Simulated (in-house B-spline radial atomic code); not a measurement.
System: Hf⁺ (Z = 72, 71 electrons), configuration [Xe] 4f14 5d1 6s2 (open shells shared over both j by 2j + 1). All numbers are computed, not measured: Dirac-Hartree-Fock, average of configuration, Fermi nucleus, basis-set limit (an in-house B-spline radial code). One electron is taken from each of the shells shown in turn, and the ion is relaxed; bars are coloured by l. Wanted, and plotted below: the relaxation energy, Koopmans' value −ε less the difference of self-consistent energies.

Among the shells shown the largest bar is that of 1s. 1s: −ε = 65.76 keV, relaxed 65.68 keV, relaxation 87.5 eV; 2s: −ε = 11.39 keV, relaxed 11.33 keV, relaxation 52.7 eV; 2p1/2: −ε = 10.85 keV, relaxed 10.79 keV, relaxation 57.0 eV; 2p3/2: −ε = 9657 eV, relaxed 9603 eV, relaxation 54.2 eV; 3s: −ε = 2661 eV, relaxed 2631 eV, relaxation 30.3 eV; 3p1/2: −ε = 2424 eV, relaxed 2393 eV, relaxation 31.3 eV; 3p3/2: −ε = 2164 eV, relaxed 2134 eV, relaxation 29.8 eV; 4s: −ε = 574.2 eV, relaxed 561.4 eV, relaxation 12.8 eV.

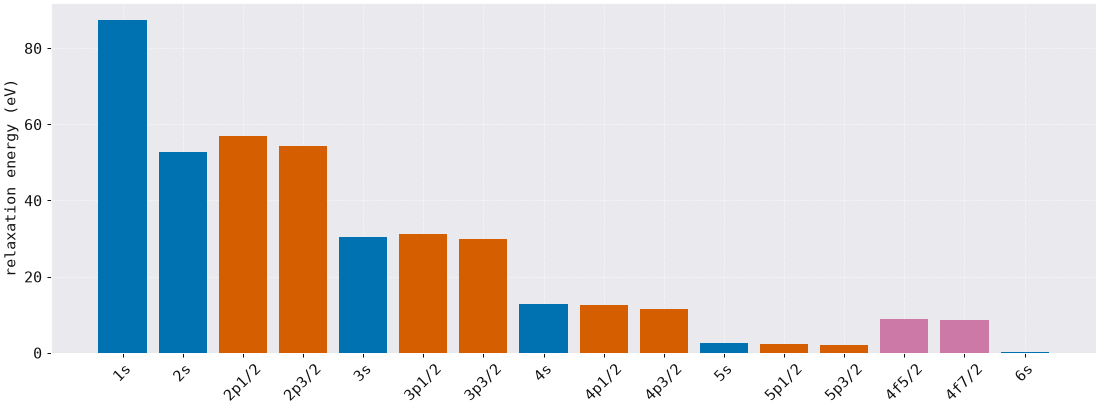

Cost: 17 timed runs behind this took 1.6 to 1.9 s of wall time each (median 1.7 s), on one thread (processor not recorded).
